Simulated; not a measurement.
# GdSbPd: single-point calculation

- system: GdSbPd (P6₃mc, 6 atoms in the cell)
- method: DFT PBEsol, scalar-relativistic, plane waves, PAW, spin-polarised

The structure derives from a Materials Project entry. Figures and captions count atoms from 1; the log counts them from 0 in places.

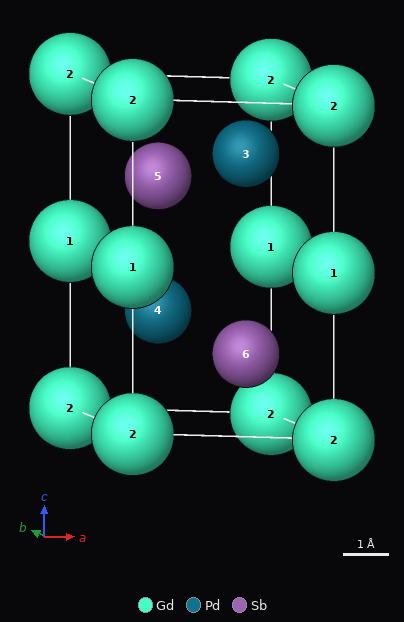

*The input geometry (spheres-only view of the cell of the calculation, seen slightly off an axis; atoms are numbered from 1 in the order of the input). An atom can appear more than once, as a periodic image.*

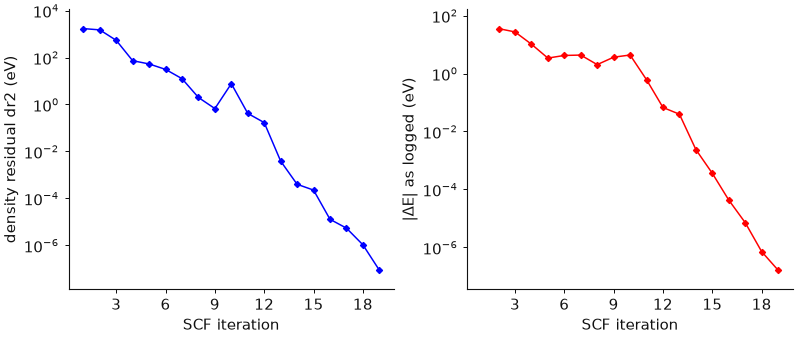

*Convergence of the self-consistent field: density residual dr2 and size of the energy change against the SCF iteration.*

The residual comes down, with one marked jump up, by a factor of about 10, at step 10.

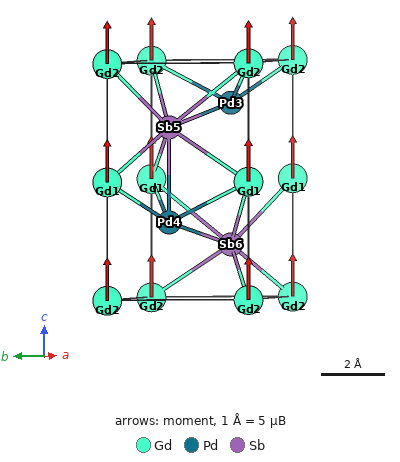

*Magnetic moments of the sites as red arrows (ball-and-stick view of the cell of the calculation, seen at an oblique angle; atoms are numbered from 1 in the order of the input); small moments hardly show. The run is collinear, so the axis drawn is arbitrary.*

Site moments: Gd1, Gd2 (6.93 μB). They are counted near the atoms and needn't add up to the moment of the cell.

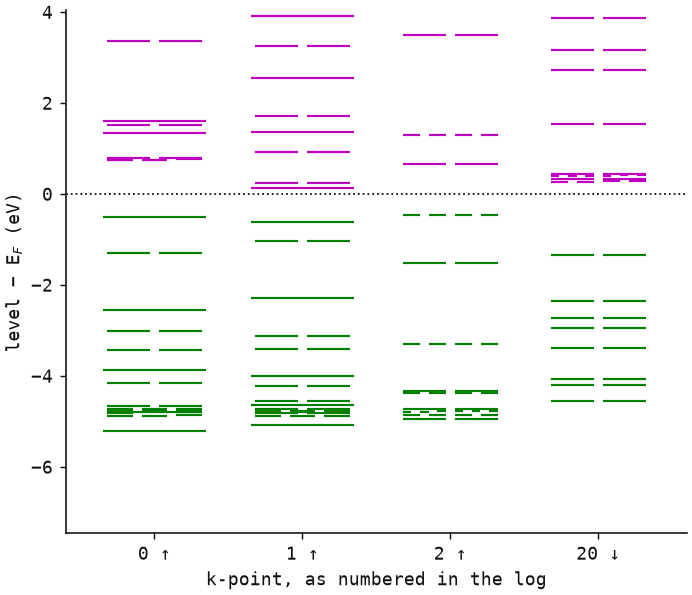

*Kohn–Sham levels near the Fermi level (dotted) at the few k-points that the log prints; levels within 0.02 eV of each other stand side by side.*

The system is metallic on the full mesh.

These pictures come from the run below.

Input
```yaml
crystal:
  lattice:
    - [4.60783508, 0.0, 0.0]
    - [-2.30391754, 3.99050224, 0.0]
    - [0.0, 0.0, 7.55017668]
  atoms:
    - { symbol: Gd, position: [0.0, 0.0, 0.49776405], spin: 7.0 }
    - { symbol: Gd, position: [0.0, 0.0, 0.99776405], spin: 7.0 }
    - { symbol: Pd, position: [0.6666666667, 0.3333333333, 0.82272491] }
    - { symbol: Pd, position: [0.3333333333, 0.6666666667, 0.32272491] }
    - { symbol: Sb, position: [0.3333333333, 0.6666666667, 0.72429102] }
    - { symbol: Sb, position: [0.6666666667, 0.3333333333, 0.22429102] }
basis:
  ecutwfc: 420
kpoints:
  mp_grid: { grid: [6, 6, 4] }
hamiltonian:
  xc: pbesol
scf:
  occupations: { method: gaussian, width: 0.1 }
  lower_state_search: "off"
output:
  forces: true
  stress: true
  eigenvalues: true
  populations: true
  hubbard: { sites: [{ species: Gd, l: f }] }
magnetization:
  spin_polarized: true
```

Launched with:
```bash
dft run input.yaml --threads 8 --pin off --max-ram 14336MiB --backend cpu --events-out ev --progress --plain --runs-dir out
```

The program's output
```
Gd: projections on atomic orbitals take those of the free atom [Kr 4d10] 4f7 5s2 5p6 5d1 6s2, of charge +0.00 (hamiltonian.pseudopotentials.projection_atoms); the dataset's partial waves leave at most 2.5e-4 of an orbital's norm unspanned inside its sphere
Engine: dft, aarch64-unknown-linux-gnu
Pseudopotentials: kind: paw
Pseudopotential: Gd, paw, valence charge 18, recommended cutoff 420 eV (normal), Gd.paw
Pseudopotential: Pd, paw, valence charge 18, recommended cutoff 420 eV (normal), Pd.paw
Pseudopotential: Sb, paw, valence charge 15, recommended cutoff 420 eV (normal), Sb.paw
Functional definition: PBEsol
  exchange = pbesol_x
  correlation = pbesol_c
Crystal: 6 atoms, lattice volume = 138.829 Å³
Basis set: ecut = 420 eV, 2743 PW (Γ), exchange–correlation on 64×64×108 points (8 copies of the dense FFT grid, shifted against one another)
Bands: 70, of which v1, the nominal top of the filled ones, is band 51 counted from 1 (50 counted from 0)
Symmetry: 12 space group operations
Space group: P63mc (ITA 186), of the structure as read, at distance tolerance 5.2e-5 Å
Magnetic group: BNS 186.203 (UNI 1433), of the structure as read, at distance tolerance 5.2e-5 Å
k-points: 21 of 144 (time reversal used)
Non-local potential: Gd, projectors of the file, l = 0: 3, l = 1: 2, l = 2: 2, l = 3: 3
Non-local potential: Pd, projectors of the file, l = 0: 2, l = 1: 2, l = 2: 2, l = 3: 1
Non-local potential: Sb, projectors of the file, l = 0: 2, l = 1: 2, l = 2: 2, l = 3: 2
PAW form: soft (Blöchl's): semilocal exchange-correlation on the pseudo side does not see the compensation charge
PAW frozen core: Gd, regenerated for the run's functional, and the local potential with it (the file was generated under x = pbe(κ = 0.804, μ = 0.2195149727645171), c = pbe(β = 0.06672455060314922))
PAW frozen core: Pd, regenerated for the run's functional, and the local potential with it (the file was generated under x = pbe(κ = 0.804, μ = 0.2195149727645171), c = pbe(β = 0.06672455060314922))
PAW frozen core: Sb, regenerated for the run's functional, and the local potential with it (the file was generated under x = pbe(κ = 0.804, μ = 0.2195149727645171), c = pbe(β = 0.06672455060314922))
PAW one-centre angular grid: Gd, 590 points (default); XC on 64 Gauss nodes
PAW one-centre angular grid: Pd, 590 points (default); XC on 64 Gauss nodes
PAW one-centre angular grid: Sb, 590 points (default); XC on 64 Gauss nodes
Initial density: superposition of atomic densities (chi_scale 0.1, normalization cell, long waves kept (reshape's long-wave potential 0.00 eV rms))
Starting moments: Σ|m| = 14 μB on 2 of 6 sites
Initial wavefunctions: pseudopotential atomic-orbital guess
Functional: x = pbesol(κ = 0.804, μ = 0.12345679012345678), c = pbesol(β = 0.046)
SCF iter   1: F=—  HF=-45171.877735 eV  |F-HF|=—  |Δ(HF+E_count)|=         —  Δρ=6.14e-1 (↑3.05e-1 ↓6.14e-1)  dr2=1.71e3  dr2_m=4.96e1  M=3.843 μB ∫|m|=4.041 μB  β_m=0.02  ethr=3.10e-3  ⟨swp⟩=6.0  Hψ=10073  notcnv=0
Mixer restart at iter 1: flushing history
preconditioner: auto → Kerker (q_TF=auto, 2.592 Å⁻¹)  [metal: Δε(μ)=0.011 eV  Ē_g=15.635 eV  σ=0.100 eV  W_gap=0.06  n_scr=36 (ndim 8)  ℏωp=28.5 eV  f_vac=0.000  D(μ)=7.18/eV (n_scr^D=66)]
spin=Collinear: Kerker preconditioning applied to the charge; magnetization (m = ρ↑ − ρ↓) channel mixes plain (no charge-response kernel on spin).
SCF iter   2: F=—  HF=-45136.366843 eV  |F-HF|=—  |Δ(HF+E_count)|=    3.55e1  Δρ=5.74e-1 (↑2.86e-1 ↓5.74e-1)  dr2=1.51e3  dr2_m=4.39e1  M=3.620 μB ∫|m|=3.799 μB  β_m=0.03  ethr=3.10e-3  ⟨swp⟩=3.0  Hψ=5461  notcnv=0  defer=428
Mixer restart at iter 2: flushing history
SCF iter   3: F=—  HF=-45109.032893 eV  |F-HF|=—  |Δ(HF+E_count)|=    2.73e1  Δρ=2.37e-1 (↑2.36e-1 ↓2.37e-1)  dr2=5.42e2  dr2_m=4.16e0  M=8.671 μB ∫|m|=9.198 μB  β_m=0.06  ethr=3.10e-3  ⟨swp⟩=3.1  Hψ=5067  notcnv=0  defer=470
Mixer restart at iter 3: flushing history
SCF iter   4: F=—  HF=-45098.731750 eV  |F-HF|=—  |Δ(HF+E_count)|=    1.03e1  Δρ=2.30e-1 (↑1.61e-1 ↓2.30e-1)  dr2=7.34e1  dr2_m=3.85e1  M=14.181 μB ∫|m|=15.477 μB  β_m=0.16  ethr=3.10e-3  ⟨swp⟩=4.5  Hψ=5779  notcnv=0  defer=307
Mixer restart at iter 4: flushing history
SCF iter   5: F=—  HF=-45095.316849 eV  |F-HF|=—  |Δ(HF+E_count)|=    3.41e0  Δρ=1.99e-1 (↑1.37e-1 ↓1.99e-1)  dr2=5.33e1  dr2_m=2.87e1  M=14.107 μB ∫|m|=15.257 μB  β_m=0.26  ethr=3.10e-3  ⟨swp⟩=2.5  Hψ=4372  notcnv=0  defer=271
Mixer restart at iter 5: flushing history
SCF iter   6: F=—  HF=-45091.116503 eV  |F-HF|=—  |Δ(HF+E_count)|=    4.20e0  Δρ=1.55e-1 (↑1.03e-1 ↓1.55e-1)  dr2=3.13e1  dr2_m=1.71e1  M=14.038 μB ∫|m|=14.977 μB  β_m=0.45  ethr=3.10e-3  ⟨swp⟩=2.5  Hψ=4663  notcnv=0  defer=271
Mixer restart at iter 6: flushing history
SCF iter   7: F=—  HF=-45086.782286 eV  |F-HF|=—  |Δ(HF+E_count)|=    4.33e0  Δρ=9.43e-2 (↑5.85e-2 ↓9.43e-2)  dr2=1.26e1  dr2_m=5.85e0  M=13.950 μB ∫|m|=14.582 μB  β_m=0.90  ethr=3.10e-3  ⟨swp⟩=2.5  Hψ=5972  notcnv=0  defer=306
Mixer restart at iter 7: flushing history
SCF iter   8: F=—  HF=-45084.748463 eV  |F-HF|=—  |Δ(HF+E_count)|=    2.03e0  Δρ=2.45e-2 (↑1.46e-2 ↓2.45e-2)  dr2=1.99e0  dr2_m=1.42e-1  M=13.886 μB ∫|m|=14.162 μB  β_m=0.30  ethr=3.10e-3  ⟨swp⟩=2.7  Hψ=5425  notcnv=0  defer=312
Mixer restart at iter 8: flushing history
spin-set hold released at iteration 8 (site moments contracting): the magnetisation degrees of freedom join the quasi-Newton model from the next iteration; the mixer history was flushed
SCF iter   9: F=—  HF=-45088.409648 eV  |F-HF|=—  |Δ(HF+E_count)|=    3.66e0  Δρ=2.26e-2 (↑1.12e-2 ↓2.26e-2)  dr2=6.69e-1  dr2_m=1.60e-1  M=13.919 μB ∫|m|=14.276 μB  β_m=0.65  ethr=1.96e-3  ⟨swp⟩=2.9  Hψ=4969  notcnv=0  defer=191
SCF iter  10: F=—  HF=-45092.762598 eV  |F-HF|=—  |Δ(HF+E_count)|=    4.35e0  Δρ=5.22e-2 (↑1.96e-2 ↓5.22e-2)  dr2=7.70e0  dr2_m=6.16e-1  M=13.287 μB ∫|m|=13.441 μB  β_m=0.48  ethr=6.56e-4  ⟨swp⟩=3.0  Hψ=6549  notcnv=0  defer=198
SCF iter  11: F=—  HF=-45092.152178 eV  |F-HF|=—  |Δ(HF+E_count)|=   6.10e-1  Δρ=1.32e-2 (↑3.98e-3 ↓1.32e-2)  dr2=4.16e-1  dr2_m=3.05e-2  M=14.022 μB ∫|m|=14.391 μB  β_m=0.42  ethr=6.56e-4  ⟨swp⟩=3.5  Hψ=6484  notcnv=0  defer=205
SCF iter  12: F=—  HF=-45092.084979 eV  |F-HF|=—  |Δ(HF+E_count)|=   6.72e-2  Δρ=8.67e-3 (↑2.08e-3 ↓8.67e-3)  dr2=1.69e-1  dr2_m=1.63e-2  M=14.005 μB ∫|m|=14.353 μB  β_m=0.71  ethr=4.08e-4  ⟨swp⟩=2.2  Hψ=3876  notcnv=0  defer=190
SCF iter  13: F=—  HF=-45092.045547 eV  |F-HF|=—  |Δ(HF+E_count)|=   3.94e-2  Δρ=2.15e-3 (↑4.52e-4 ↓2.15e-3)  dr2=3.86e-3  dr2_m=1.75e-3  M=13.972 μB ∫|m|=14.260 μB  β_m=0.72  ethr=1.65e-4  ⟨swp⟩=2.1  Hψ=5162  notcnv=0  defer=190
SCF iter  14: F=—  HF=-45092.047920 eV  |F-HF|=—  |Δ(HF+E_count)|=   2.37e-3  Δρ=4.73e-4 (↑2.32e-4 ↓4.73e-4)  dr2=3.97e-4  dr2_m=6.82e-5  M=13.975 μB ∫|m|=14.264 μB  β_m=0.86  ethr=3.78e-6  ⟨swp⟩=2.1  Hψ=4956  notcnv=0  defer=183
SCF iter  15: F=—  HF=-45092.048279 eV  |F-HF|=—  |Δ(HF+E_count)|=   3.59e-4  Δρ=3.29e-4 (↑8.58e-5 ↓3.29e-4)  dr2=2.25e-4  dr2_m=2.41e-5  M=13.971 μB ∫|m|=14.254 μB  β_m=0.86  ethr=3.90e-7  ⟨swp⟩=2.1  Hψ=3948  notcnv=0  defer=183
SCF iter  16: F=—  HF=-45092.048236 eV  |F-HF|=—  |Δ(HF+E_count)|=   4.29e-5  Δρ=6.26e-5 (↑3.10e-5 ↓6.26e-5)  dr2=1.28e-5  dr2_m=8.48e-7  M=13.974 μB ∫|m|=14.258 μB  β_m=0.93  ethr=2.21e-7  ⟨swp⟩=2.0  Hψ=3650  notcnv=0  defer=183
SCF iter  17: F=—  HF=-45092.048243 eV  |F-HF|=—  |Δ(HF+E_count)|=   7.11e-6  Δρ=5.20e-5 (↑1.07e-5 ↓5.20e-5)  dr2=5.38e-6  dr2_m=9.03e-7  M=13.973 μB ∫|m|=14.257 μB  β_m=0.97  ethr=1.25e-8  ⟨swp⟩=2.0  Hψ=4698  notcnv=0  defer=183
SCF iter  18: F=—  HF=-45092.048243 eV  |F-HF|=—  |Δ(HF+E_count)|=   7.12e-7  Δρ=2.23e-5 (↑4.03e-6 ↓2.23e-5)  dr2=1.05e-6  dr2_m=1.29e-7  M=13.973 μB ∫|m|=14.257 μB  β_m=0.98  ethr=5.28e-9  ⟨swp⟩=1.1  Hψ=2834  notcnv=0  defer=183
SCF iter  19: F=-45092.048242 eV  HF=-45092.048242 eV  |F-HF|=8.33e-8  |Δ(HF+E_count)|=   1.63e-7  Δρ=3.88e-6 (↑3.10e-6 ↓3.88e-6)  dr2=8.71e-8  dr2_m=9.41e-10  M=13.973 μB ∫|m|=14.257 μB  ethr=9.80e-11  ⟨swp⟩=11.9  Hψ=14220  notcnv=0
SCF 1 converged in 19 iterations: F = -45092.048242 eV  dr2 = 8.71e-8
  greatest PAW one-centre occupation: 0.999 electrons in one spin orbital (limit 2), on the Pd atom at site 3 (counted from 0), in its partial waves of l = 0
SCF converged after 19 iterations
Magnetization: 13.9734 μB (57.9867 up, 44.0133 down)
Absolute magnetization: 14.2603 μB (∫|ρ↑−ρ↓|, with the PAW one-centre terms)
Spin contamination: 0.0715 ħ² per cell (⟨S²⟩ above its minimum at these occupations)
Per-site moments (μB) at R_I (Å): [(6.931040903742583, 1.2253364852489799), (6.931040903742585, 1.2253364852489796), (-0.013867336701772528, 1.1394051677417694), (-0.013867336701773321, 1.1394051677417694), (-0.03490412339310473, 1.1394051677417694), (-0.03490412339310449, 1.1394051677417694)]
Free energy (F): -45092.048242 eV
Harris-Foulkes:  -45092.048242 eV  (|F-HF|=8.33e-8)
Internal energy: -45092.044021 eV  (E = F + TS)
E sigma→0 (E₀):  -45092.046132 eV
Entropy (-TS):   -0.004221 eV (-0.704 meV/atom)
Fermi energy:    14.800667 eV
--- Per-component energies (eV) ---
  E_band       = -651.413672
  E_kinetic    = 2251.779363
  E_local      = -11256.629377  (includes V_loc(G=0)·N_el)
  E_nonlocal   = 1758.723194
  E_hartree    = 4794.987328
  E_xc         = -1075.145170
  E_vxc        = -1122.723878  (∫ρ·V_xc dr)
  E_paw        = -29071.169111  (= ΣΔE_a)
  E_vpaw       = -1872.542940  (= ΣTr[D̂ρ^β])
  E_aug_tail   = 0.000383  (compensation charges beyond the density's cutoff)
  E_ewald      = -12497.181735
  E_core_change = 2.591104  (= ΣΔE_core)
  E_smearing   = -0.004221  (= −TS)
  E_closure    = -0.000000  (closes the sum)
  Σ components = -45092.048242   (vs F -45092.048242, Δ=0.00e0)
--- Forces (eV/Å), atoms counted from 1 ---
  atom   1  Gd    -0.00000000     0.00000000    -0.01570751
  atom   2  Gd    -0.00000000    -0.00000000    -0.01570751
  atom   3  Pd     0.00000000    -0.00000000     0.03076861
  atom   4  Pd     0.00000000     0.00000000     0.03076861
  atom   5  Sb     0.00000000     0.00000000    -0.01505633
  atom   6  Sb    -0.00000000    -0.00000000    -0.01505633
  max |Σ_I F_I| component: 9.54e-6 eV/Å
--- Stress (GPa, compression-positive) ---
       -4.062226       0.000000       0.000000
        0.000000      -4.062226      -0.000000
        0.000000      -0.000000      -4.039126
  P = ⅓ Tr σ = -4.0545 GPa (-40.545 kbar)
--- Band table (eV; the first three rows and the last of 42) ---
  k-point 0 ↑: bands = ["-69.8421", "-69.8421", "-35.6620", "-35.6620", "-35.6619", "-35.6619", "-35.5027", "-35.5021", "-30.5351", "-30.5228", "-14.0368", "-14.0368", "-14.0368", "-14.0368", "-14.0254", "-14.0252", "-14.0135", "-14.0135", "-14.0121", "-14.0121", "-8.1849", "-7.9593", "-7.9593", "-7.9292", "-7.9292", "-7.9110", "4.0104", "5.1249", "9.5941", "9.9130", "9.9130", "9.9326", "9.9871", "10.0036", "10.0036", "10.0105", "10.0105", "10.0353", "10.0368", "10.0368", "10.0599", "10.0615", "10.0711", "10.1453", "10.1453", "10.6371", "10.6371", "10.9242", "11.3578", "11.3578", "11.7863", "11.7863", "12.2417", "13.5038", "13.5038", "14.2958", "15.5522", "15.5522", "15.5569", "15.5961", "15.5961", "16.1450", "16.3088", "16.3088", "16.3942", "18.1569", "18.1569", "19.3915", "19.5874", "19.5874"]
  k-point 1 ↑: bands = ["-69.8421", "-69.8421", "-35.6620", "-35.6620", "-35.6619", "-35.6619", "-35.5026", "-35.5022", "-30.5333", "-30.5246", "-14.0368", "-14.0368", "-14.0368", "-14.0368", "-14.0254", "-14.0252", "-14.0133", "-14.0133", "-14.0123", "-14.0123", "-8.1460", "-7.9549", "-7.9549", "-7.9524", "-7.9336", "-7.9336", "4.1478", "4.9263", "9.7089", "9.9122", "9.9183", "9.9183", "9.9718", "9.9718", "9.9960", "10.0091", "10.0091", "10.0294", "10.0330", "10.0330", "10.0601", "10.0612", "10.1674", "10.2458", "10.2458", "10.5828", "10.5828", "10.7958", "11.3830", "11.3830", "11.6746", "11.6746", "12.5214", "13.7567", "13.7567", "14.1801", "14.9288", "15.0348", "15.0348", "15.7233", "15.7233", "16.1679", "16.5044", "16.5044", "17.3379", "18.0597", "18.0597", "18.7116", "19.6491", "19.9745"]
  k-point 2 ↑: bands = ["-69.8421", "-69.8421", "-35.6620", "-35.6620", "-35.6620", "-35.6620", "-35.5024", "-35.5024", "-30.5290", "-30.5290", "-14.0369", "-14.0369", "-14.0369", "-14.0369", "-14.0253", "-14.0253", "-14.0127", "-14.0127", "-14.0127", "-14.0127", "-8.0504", "-8.0504", "-7.9443", "-7.9443", "-7.9443", "-7.9443", "4.5081", "4.5081", "9.8476", "9.8476", "9.9360", "9.9360", "9.9360", "9.9360", "10.0139", "10.0139", "10.0216", "10.0216", "10.0216", "10.0216", "10.0607", "10.0607", "10.4294", "10.4294", "10.4294", "10.4294", "10.4722", "10.4722", "11.4907", "11.4907", "11.4907", "11.4907", "13.2826", "13.2826", "14.3369", "14.3369", "14.3369", "14.3369", "15.4585", "15.4585", "16.1039", "16.1039", "16.1039", "16.1039", "18.2843", "18.2843", "18.8841", "18.8841", "18.8841", "18.8841"]
  k-point 20 ↓: bands = ["-69.8524", "-69.8524", "-35.6726", "-35.6726", "-35.6724", "-35.6724", "-35.5137", "-35.5137", "-27.4840", "-27.4840", "-14.0477", "-14.0477", "-14.0453", "-14.0453", "-14.0348", "-14.0348", "-14.0212", "-14.0212", "-14.0203", "-14.0203", "-5.8140", "-5.8140", "-5.7994", "-5.7994", "-5.7846", "-5.7846", "5.1877", "5.1877", "10.2543", "10.2543", "10.6016", "10.6016", "10.7293", "10.7293", "11.4194", "11.4194", "11.8527", "11.8527", "12.0771", "12.0771", "12.4513", "12.4513", "13.4579", "13.4579", "15.0717", "15.0717", "15.0846", "15.0846", "15.1189", "15.1189", "15.1868", "15.1868", "15.1878", "15.1878", "15.2049", "15.2049", "15.2368", "15.2368", "16.3291", "16.3291", "17.5140", "17.5140", "17.9606", "17.9606", "18.6621", "18.6621", "19.6682", "19.6682", "20.4765", "20.4765"]
--- Löwdin populations: 6 sites ---
  site symbol       q [e]    m [muB]
     0     Gd     17.9623     7.0745
     1     Gd     17.9623     7.0745
     2     Pd     17.3250    -0.0070
     3     Pd     17.3250    -0.0070
     4     Sb     15.4651    -0.0773
     5     Sb     15.4651    -0.0773
  spilling = 0.004854 (of n_electrons = 102.000000)
--- Occupation matrices: 2 shells (Löwdin-built; ε = 2.00e-2, provisional) ---
  Gd0 f_4F: site group C3v (3m)
  Gd0 f_4F up     Tr n = 6.9958  λ = 0.999 0.999 0.999 1.000 1.000 1.000 1.000  [7× z3 0.14 E(0.57)]
  Gd0 f_4F dn     Tr n = 0.1571  λ = 0.012 0.013 0.015 0.015 0.029 0.037 0.037  [7× z3 0.14 E(0.57)]
  Gd1 f_4F: site group C3v (3m)
  Gd1 f_4F up     Tr n = 6.9958  λ = 0.999 0.999 0.999 1.000 1.000 1.000 1.000  [7× z3 0.14 E(0.57)]
  Gd1 f_4F dn     Tr n = 0.1571  λ = 0.012 0.013 0.015 0.015 0.029 0.037 0.037  [7× z3 0.14 E(0.57)]
  Tr n, λ and their labels are of the run-group-symmetrised matrices; stabiliser: 12 of 24 elements of G0×{1,Θ} (closed), max defect 4.3e-15 at τ = 4.2e-3
```

Results in brief

| quantity | value |
| --- | --- |
| outcome | converged |
| space group (tolerance 0.01 Å) | P6₃mc (186) |
| electrons treated | 102 |
| free energy | −45092.0482 eV |
| Fermi energy | 14.801 eV |
| gap on the k-point mesh | none (metallic) |
| net moment of the cell | 13.97 μB |
| integrated absolute moment | 14.26 μB |
| pressure | −4.05 GPa |
| largest force (length of the vector) | 0.031 eV/Å |
| hardware | 8 threads of Arm Neoverse V2, 24 GiB of memory available, shared host |
| wall time | 12 s (CPU time 85 s) |
| peak memory | 0.89 GiB |

The electronic state found may not be the lowest one.
